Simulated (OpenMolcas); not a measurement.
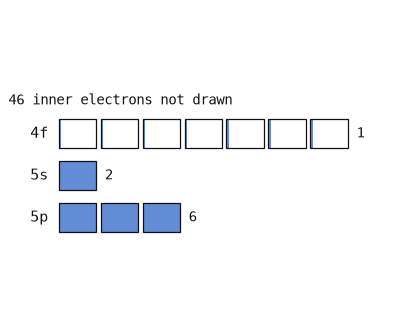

The outer shells of the leading configuration of the lowest level: a box for each of the 2l + 1 orbitals, shaded by the share of the shell that is filled, with the electron count at the right.

**Ce³⁺: multiconfigurational calculation**

- system: Ce³⁺, among 6 point charges of −0.5 e at 2.59 Å, octahedron (Oh), whose field is part of the energies.
- method: state-averaged SS-CASPT2, IPEA shift 0.25, imaginary shift 0.1 hartree, closed shells 5s 5p correlated, active space 1 electron in the shell 4f, basis ANO-RCC-VDZP, DKH2 scalar Hamiltonian, spin-orbit coupling by RASSI with atomic mean-field integrals (OpenMolcas)

Input file:
```
&GATEWAY
Coord
1

Ce 0.0 0.0 0.0
Basis=ANO-RCC-VDZP
Group=XYZ
NoMove
AngMom=0.0 0.0 0.0
AMFI
XField
3 Angstrom 0
2.590000 0.000000 0.000000 -0.500000
0.000000 2.590000 0.000000 -0.500000
0.000000 0.000000 2.590000 -0.500000
&SEWARD
&RASSCF
FileOrb=start.orb
Symmetry=2
Spin=2
nActEl=1 0 0
Inactive=15 12
Ras2=0 7
CIRoot=7 7 1
SDav=7
CIMx=300
Iter=120 100
PrWF=0.3
OrbListing=Nothing
MaxOrb=0
>>> COPY $Project.JobIph JOB001
&RASSI
NrOfJobIphs=1 7
1 2 3 4 5 6 7
IphNames
JOB001
EJob
SpinOrbit
DIPRint=1.0
SOCoupling=1000.0
Subsets=2
Property=9
'ANGMOM' 1 'ANGMOM' 2 'ANGMOM' 3 'MLTPL  1' 1 'MLTPL  1' 2 'MLTPL  1' 3
'AMFI' 1 'AMFI' 2 'AMFI' 3
SOProperty=3
'ANGMOM' 1 'ANGMOM' 2 'ANGMOM' 3
>>> COPY JOB001 $Project.JobIph
&CASPT2
Multistate=7 1 2 3 4 5 6 7
NoMult
Frozen=14 9
IPEA=0.25
Imaginary=0.1
MaxIter=60
WThr=0.0 0.3 0.05
PrWF=0.5
NoMix
```

The file start.orb holds starting orbitals from an earlier step. A driver script formed the levels outside the program, from RASSI's spin-orbit matrix and the CASPT2 energies (for multi-state variants, the effective Hamiltonian), averaged over the components of each term or state. The log and the time are those of the CASPT2 step.

Hardware: 1 CPU thread, shared host.

Output (extracts):
```
--- CASPT2 ---
Orbital specifications:
      -----------------------

      Symmetry species                           1   2
                                                ag  au
      Frozen orbitals                           14   9
      Inactive orbitals                          1   3
      Active orbitals                            0   7
      Secondary orbitals                        21  13
      Deleted orbitals                           0   0
      Number of basis functions                 36  32
Type of calculation                        SS-CASPT2
      Fock operator                              state-specific
      IPEA shift                                 0.25
      Real shift                                 0.00
      Imaginary shift                            0.10
      The input orbitals will be transformed to quasi-canonical
Reference energy:       -8853.8887355354
      E2 (Non-variational):      -0.1698461305
      Shift correction:          -0.0001722218
      E2 (Variational):          -0.1700183523
      Total energy:           -8854.0587538877
      Residual norm:              0.0000004791
      Reference weight:           0.95015
      Contributions to the CASPT2 correlation energy
      Active & Virtual Only:          0.0000000000
      One Inactive Excited:          -0.0248709896
      Two Inactive Excited:          -0.1449751409
Reference energy:       -8853.8881138285
      E2 (Non-variational):      -0.1705582795
      Shift correction:          -0.0001761587
      E2 (Variational):          -0.1707344382
      Total energy:           -8854.0588482667
      Residual norm:              0.0000005697
      Reference weight:           0.94962
      Contributions to the CASPT2 correlation energy
      Active & Virtual Only:          0.0000000000
      One Inactive Excited:          -0.0255660450
      Two Inactive Excited:          -0.1449922346
::    CASPT2 Root  1     Total energy:  -8854.05875389
::    CASPT2 Root  2     Total energy:  -8854.05884827
::    CASPT2 Root  3     Total energy:  -8854.05893558
::    CASPT2 Root  4     Total energy:  -8854.05894155
::    CASPT2 Root  5     Total energy:  -8854.05765315
::    CASPT2 Root  6     Total energy:  -8854.05765309
::    CASPT2 Root  7     Total energy:  -8854.05765315
```

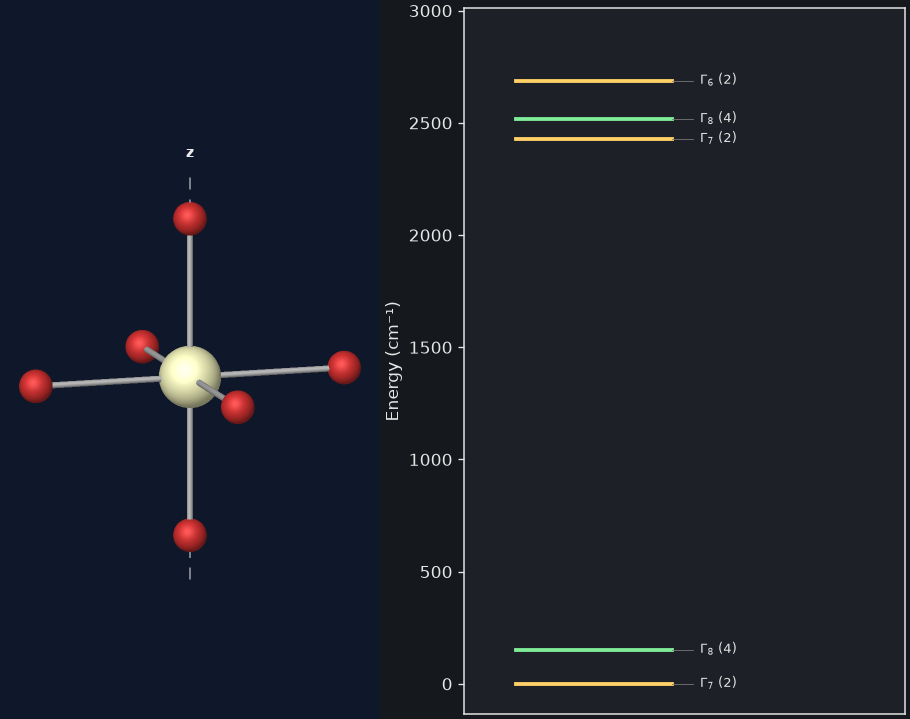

Ce³⁺ (4f) among 6 point charges of −0.5 e at 2.59 Å, arranged as: octahedron (Oh), with its levels. Labels give the representation in O, Td, D4 or D3 as the site allows (double group for half-integer spin) where it could be assigned and, in brackets, the degeneracy; spin-free states, where drawn, share the zero of the spin-orbit levels. The ground level is Γ₇, a Kramers doublet, 100 % from states of spin multiplicity 2, effective J = 2.50, with |mJ| = 3/2 the largest share (83 %). Its principal g values are 1.44, 1.44 and 1.44, isotropic. The next level lies at 152 cm⁻¹ (Γ₈). The lowest J multiplet spreads over 152 cm⁻¹.

Key numbers:

| quantity | value |
| --- | --- |
| outcome | converged |
| energy of the lowest spin-free term | −8854.05891 hartree |
| energy of the lowest spin-orbit level | −8854.06515 hartree |
| CASPT2 correlation energy | −0.1702 hartree |
| largest spread among components of a term | 20.5 cm⁻¹ |
| lowest reference weight | 0.950 |
| wall time | 1.4 s |

Notes:

Limits: point charges have no covalency.
